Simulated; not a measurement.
# B₂Si (triplet): RPA-PBE over vertical spin and charge gaps and displaced geometries, cc-pVDZ

How well do these functionals follow the top wave-function level for B₂Si (triplet) over vertical spin and charge gaps and displaced geometries?

Computed with an electronic-structure code, Gaussian basis. Level: cc-pVDZ, all electrons in the functionals, frozen cores in the correlation of double hybrids and RPA.

Plan: RPA-PBE, at charge 0, triplet; charge 0, singlet; charge 0, quintet; charge 1, doublet; charge 1, quartet; displaced geometry v1; displaced geometry v2.

23 further runs of the same task are left out: 12 that didn't finish, 11 set aside as unsound or not needed. Runs told in other sessions of the task aren't counted.

## Step 1: What is computed

The geometry is a PBE0/def2-TZVP stationary point (not a proven minimum).

3 atoms, charge 0, spin multiplicity 3.

Atoms are counted from 1 here; the program's logs count them from 0.

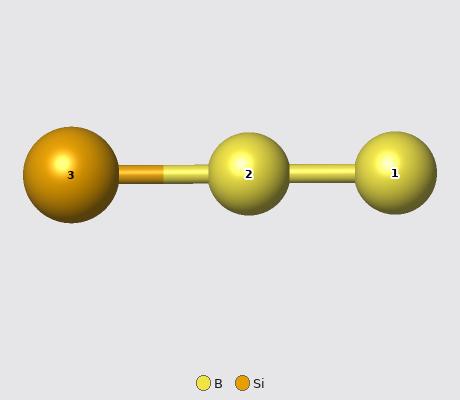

The geometry (boron yellow, silicon amber); atoms are numbered from 1 in the order of the file.

No dispersion term is added.

The geometry shown and the zero of energy belong to the point charge 0, triplet. The yardstick, UCCSD(T), and other wave-function levels (R restricted, U unrestricted, valence and pair active spaces) come from earlier runs.

## Step 2: RPA-PBE, charge 0, triplet

in.yaml reads:

```yaml
crystal:
  periodic: [false, false, false]
  atoms:
    - {symbol: B, position_ang: [0.000000, 0.000000, -1.652467]}
    - {symbol: B, position_ang: [0.000000, 0.000000, -0.109467]}
    - {symbol: Si, position_ang: [0.000000, 0.000000, 1.761933]}
basis:
  gaussian: {orbitals: cc-pVDZ}
magnetization: {spin_polarized: true, initial_magnetization: 2}
hamiltonian: {xc: {name: PBE}}
correlation: {method: rpa, electrons: outside_noble_gas}
```

Launch:

```sh
$ dft run in.yaml --threads 1 --pin off --events-out ev --progress --plain --max-ram 2393MiB
```

What it wrote:

```text
Functional definition: PBE
  name "PBE"
  cite "Perdew, Burke & Ernzerhof, Phys. Rev. Lett. 77, 3865 (1996) doi:10.1103/PhysRevLett.77.3865"
  parent pbe
  parameter kappa = 0.804
  parameter beta = 0.06672455060314922
  exchange = pbe_x(kappa = kappa, mu = beta*pi^2/3)
  correlation = pbe_c(beta = beta)
451 factors; integrals over basis functions are off by at most 1.3e-3 eV
mean field evaluation 1: about -9211.0484 eV, gradient 2.6e1 eV
mean field evaluation 2: about -9211.0440 eV, gradient 2.6e1 eV
mean field evaluation 4: about -9198.3316 eV, gradient 4.5e1 eV
mean field evaluation 8: about -9216.9554 eV, gradient 3.2e-1 eV
mean field evaluation 16: about -9216.9583 eV, gradient 1.2e-3 eV
mean field evaluation 32: about -9215.5696 eV, gradient 6.4e-4 eV
mean field evaluation 64: about -9216.5981 eV, gradient 4.5e0 eV
mean field evaluation 96: about -9216.8011 eV, gradient 1.3e0 eV
mean field evaluation 128: about -9214.5331 eV, gradient 1.6e1 eV
mean field evaluation 160: about -9212.9979 eV, gradient 1.6e1 eV
mean field -9216.95826739 eV, -338.7169688480 hartree, gradient 1.8e-6 eV, S^2 2.077908; 13 other end points of the search recorded, 0 dependent functions left out
7 core orbitals not correlated: weight in the atoms' cores, before any rotation towards them, 1.000 or more for the frozen orbitals, at most 0.000 for the correlated occupied ones
reference -9198.74856744 eV, -338.0477747175 hartree; 6, 4 occupied and 33, 35 virtual orbitals, 451 factors
Total energy: -9209.20193593 eV, -338.4319289243 hartree
```

Wall time 10 s (1 thread of Arm Neoverse V1, shared host).

From the report: ⟨S²⟩ of the determinant 2.078 (pure triplet: 2.00).

## Step 3: RPA-PBE, charge 0, singlet

in.yaml: that of step 2 with these lines changed.

```diff
@@ -8,3 +8,3 @@
   gaussian: {orbitals: cc-pVDZ}
-magnetization: {spin_polarized: true, initial_magnetization: 2}
+magnetization: {spin_polarized: true, initial_magnetization: 0}
 hamiltonian: {xc: {name: PBE}}
```

Same command.

What it wrote (excerpt; [...] marks lines left out):

```text
Functional definition: PBE
  name "PBE"
  cite "Perdew, Burke & Ernzerhof, Phys. Rev. Lett. 77, 3865 (1996) doi:10.1103/PhysRevLett.77.3865"
  parent pbe
[...]
451 factors; integrals over basis functions are off by at most 1.3e-3 eV
[...]
mean field -9216.79725386 eV, -338.7110517097 hartree, gradient 1.7e-6 eV, S^2 1.066799; 23 other end points of the search recorded, 0 dependent functions left out
7 core orbitals not correlated: weight in the atoms' cores, before any rotation towards them, 1.000 or more for the frozen orbitals, at most 0.000 for the correlated occupied ones
reference -9198.47305222 eV, -338.0376497202 hartree; 5, 5 occupied and 34, 34 virtual orbitals, 451 factors
Total energy: -9209.04999696 eV, -338.4263452701 hartree
```

It took 19 s on 1 thread of Arm Neoverse V1, shared host.

From the report: ⟨S²⟩ of the determinant 1.067 (pure singlet: 0.00). The determinant of RPA-PBE (⟨S²⟩ 1.07) is far from a pure spin state, so its energy mixes those of several spin states; that is harmless only where they are near-degenerate.

From charge 0, triplet: +0.152 eV.

## Step 4: RPA-PBE, charge 0, quintet

in.yaml: that of step 3 with these lines changed.

```diff
@@ -8,3 +8,3 @@
   gaussian: {orbitals: cc-pVDZ}
-magnetization: {spin_polarized: true, initial_magnetization: 0}
+magnetization: {spin_polarized: true, initial_magnetization: 4}
 hamiltonian: {xc: {name: PBE}}
```

The command is unchanged.

What it wrote (excerpt; [...] marks lines left out):

```text
Functional definition: PBE
  name "PBE"
  cite "Perdew, Burke & Ernzerhof, Phys. Rev. Lett. 77, 3865 (1996) doi:10.1103/PhysRevLett.77.3865"
  parent pbe
[...]
451 factors; integrals over basis functions are off by at most 1.3e-3 eV
[...]
mean field -9215.88200410 eV, -338.6774169014 hartree, gradient 6.7e-6 eV, S^2 6.006436; 14 other end points of the search recorded, 0 dependent functions left out
7 core orbitals not correlated: weight in the atoms' cores, before any rotation towards them, 1.000 or more for the frozen orbitals, at most 0.000 for the correlated occupied ones
reference -9199.03212856 eV, -338.0581953966 hartree; 7, 3 occupied and 32, 36 virtual orbitals, 451 factors
Total energy: -9208.10024584 eV, -338.3914425601 hartree
```

Wall time 8 s (1 thread of Arm Neoverse V1, shared host).

From the report: ⟨S²⟩ of the determinant 6.006 (pure quintet: 6.00).

From charge 0, triplet: +1.102 eV.

## Step 5: RPA-PBE, charge 1, doublet

in.yaml: that of step 4 with these lines changed.

```diff
@@ -8,3 +8,4 @@
   gaussian: {orbitals: cc-pVDZ}
-magnetization: {spin_polarized: true, initial_magnetization: 4}
+total_charge: 1
+magnetization: {spin_polarized: true, initial_magnetization: 1}
 hamiltonian: {xc: {name: PBE}}
```

Launched as before.

What it wrote (excerpt; [...] marks lines left out):

```text
Functional definition: PBE
  name "PBE"
  cite "Perdew, Burke & Ernzerhof, Phys. Rev. Lett. 77, 3865 (1996) doi:10.1103/PhysRevLett.77.3865"
  parent pbe
[...]
451 factors; integrals over basis functions are off by at most 1.3e-3 eV
[...]
mean field -9208.33452768 eV, -338.4000522589 hartree, gradient 4.4e-6 eV, S^2 1.758956; 21 other end points of the search recorded, 0 dependent functions left out
7 core orbitals not correlated: weight in the atoms' cores, before any rotation towards them, 1.000 or more for the frozen orbitals, at most 0.000 for the correlated occupied ones
reference -9191.72523199 eV, -337.7896719005 hartree; 5, 4 occupied and 34, 35 virtual orbitals, 451 factors
Total energy: -9200.71652519 eV, -338.1200958310 hartree
```

Wall time 19 s (1 thread of Arm Neoverse V1, shared host).

From the report: ⟨S²⟩ of the determinant 1.759 (pure doublet: 0.75). The determinant of RPA-PBE (⟨S²⟩ 1.76) is far from a pure spin state, so its energy mixes those of several spin states; that is harmless only where they are near-degenerate.

From charge 0, triplet: +8.485 eV.

## Step 6: RPA-PBE, charge 1, quartet

in.yaml: that of step 5 with these lines changed.

```diff
@@ -9,3 +9,3 @@
 total_charge: 1
-magnetization: {spin_polarized: true, initial_magnetization: 1}
+magnetization: {spin_polarized: true, initial_magnetization: 3}
 hamiltonian: {xc: {name: PBE}}
```

Same command.

What it wrote (excerpt; [...] marks lines left out):

```text
Functional definition: PBE
  name "PBE"
  cite "Perdew, Burke & Ernzerhof, Phys. Rev. Lett. 77, 3865 (1996) doi:10.1103/PhysRevLett.77.3865"
  parent pbe
[...]
451 factors; integrals over basis functions are off by at most 1.3e-3 eV
[...]
mean field -9208.69318109 eV, -338.4132325287 hartree, gradient 6.6e-6 eV, S^2 3.754075; 5 other end points of the search recorded, 0 dependent functions left out
7 core orbitals not correlated: weight in the atoms' cores, before any rotation towards them, 1.000 or more for the frozen orbitals, at most 0.000 for the correlated occupied ones
reference -9192.24003073 eV, -337.8085904053 hartree; 6, 3 occupied and 33, 36 virtual orbitals, 451 factors
Total energy: -9201.04758777 eV, -338.1322621565 hartree
```

Wall time 5.5 s (1 thread of Arm Neoverse V1, shared host).

From the report: ⟨S²⟩ of the determinant 3.754 (pure quartet: 3.75).

From charge 0, triplet: +8.154 eV.

## Step 7: RPA-PBE, displaced geometry v1

in.yaml reads:

```yaml
crystal:
  periodic: [false, false, false]
  atoms:
    - {symbol: B, position_ang: [-0.015433, -0.009008, -1.630827]}
    - {symbol: B, position_ang: [-0.016266, -0.025151, -0.098980]}
    - {symbol: Si, position_ang: [0.031698, 0.034159, 1.729807]}
basis:
  gaussian: {orbitals: cc-pVDZ}
magnetization: {spin_polarized: true, initial_magnetization: 2}
hamiltonian: {xc: {name: PBE}}
correlation: {method: rpa, electrons: outside_noble_gas}
```

Launched as before.

What it wrote (excerpt; [...] marks lines left out):

```text
Functional definition: PBE
  name "PBE"
  cite "Perdew, Burke & Ernzerhof, Phys. Rev. Lett. 77, 3865 (1996) doi:10.1103/PhysRevLett.77.3865"
  parent pbe
[...]
451 factors; integrals over basis functions are off by at most 1.3e-3 eV
[...]
mean field -9216.91108583 eV, -338.7152349575 hartree, gradient 1.3e-10 eV, S^2 2.062241; 13 other end points of the search recorded, 0 dependent functions left out
7 core orbitals not correlated: weight in the atoms' cores, before any rotation towards them, 1.000 or more for the frozen orbitals, at most 0.000 for the correlated occupied ones
reference -9198.72656278 eV, -338.0469660615 hartree; 6, 4 occupied and 33, 35 virtual orbitals, 451 factors
Total energy: -9209.13336322 eV, -338.4294089236 hartree
```

It took 22 s on 1 thread of Arm Neoverse V1, shared host.

From the report: ⟨S²⟩ of the determinant 2.062 (pure triplet: 2.00).

From charge 0, triplet: +0.069 eV.

## Step 8: RPA-PBE, displaced geometry v2

in.yaml reads:

```yaml
crystal:
  periodic: [false, false, false]
  atoms:
    - {symbol: B, position_ang: [0.084376, 0.005225, -1.657469]}
    - {symbol: B, position_ang: [-0.080498, 0.013599, -0.102875]}
    - {symbol: Si, position_ang: [-0.003878, -0.018825, 1.760344]}
basis:
  gaussian: {orbitals: cc-pVDZ}
magnetization: {spin_polarized: true, initial_magnetization: 2}
hamiltonian: {xc: {name: PBE}}
correlation: {method: rpa, electrons: outside_noble_gas}
```

Same command.

What it wrote (excerpt; [...] marks lines left out):

```text
Functional definition: PBE
  name "PBE"
  cite "Perdew, Burke & Ernzerhof, Phys. Rev. Lett. 77, 3865 (1996) doi:10.1103/PhysRevLett.77.3865"
  parent pbe
[...]
451 factors; integrals over basis functions are off by at most 1.3e-3 eV
[...]
mean field -9216.96297166 eV, -338.7171417267 hartree, gradient 4.6e-11 eV, S^2 2.074572; 14 other end points of the search recorded, 0 dependent functions left out
7 core orbitals not correlated: weight in the atoms' cores, before any rotation towards them, 1.000 or more for the frozen orbitals, at most 0.000 for the correlated occupied ones
reference -9198.71983929 eV, -338.0467189777 hartree; 6, 4 occupied and 33, 35 virtual orbitals, 451 factors
Total energy: -9209.21891937 eV, -338.4325530541 hartree
```

Wall time 19 s (1 thread of Arm Neoverse V1, shared host).

From the report: ⟨S²⟩ of the determinant 2.075 (pure triplet: 2.00).

From charge 0, triplet: -0.017 eV.

## Step 9: The comparison

No level is safe as a reference over these points; UCCSD(T) serves as a yardstick only. It comes from earlier runs at the same points. Energies in eV, counted from charge 0, triplet; blanks weren't run or aren't comparable.

```
   level  triplet to singlet  triplet to quintet  ionisation to the doublet cation  ionisation to the quartet cation  displacement v1  displacement v2
UCCSD(T)               0.202               0.943                             8.307                             7.955            0.014           -0.054
 RPA-PBE               0.152               1.102                             8.485                             8.154            0.069           -0.017
```

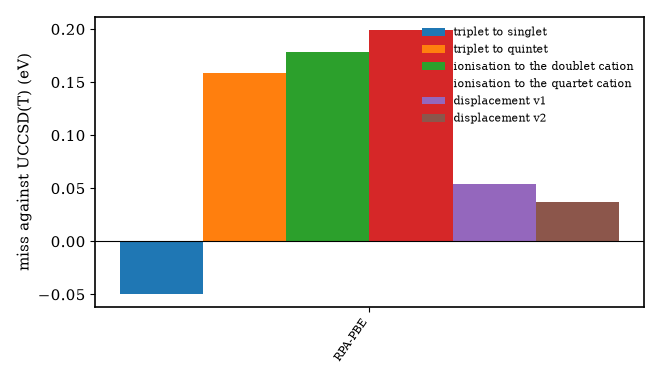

Misses of the gaps against UCCSD(T).

Largest miss and mean time a point (UCCSD(T) took 27 s a point; shared hosts):

```
  level  largest miss (eV)                             where  time a point
RPA-PBE             +0.199  ionisation to the quartet cation          15 s
```

## Step 10: Outcome

```
                                  quantity                                         value
              triplet to singlet, UCCSD(T)                                      0.202 eV
              triplet to quintet, UCCSD(T)                                      0.943 eV
ionisation to the doublet cation, UCCSD(T)                                      8.307 eV
ionisation to the quartet cation, UCCSD(T)                                      7.955 eV
                 displacement v1, UCCSD(T)                                      0.014 eV
                 displacement v2, UCCSD(T)                                     -0.054 eV
                     largest miss, RPA-PBE  +0.199 eV (ionisation to the quartet cation)
```

RPA-PBE strays by up to 0.199 eV, at ionisation to the quartet cation. RPA-PBE clearly breaks the spin symmetry at some points (⟨S²⟩ up to 1.07 above the pure value), so energy there is bought with a mixed spin. Functionals and the yardstick converge differently with the basis, so part of each miss in cc-pVDZ is the basis. The yardstick itself may be off where one determinant is a poor start.
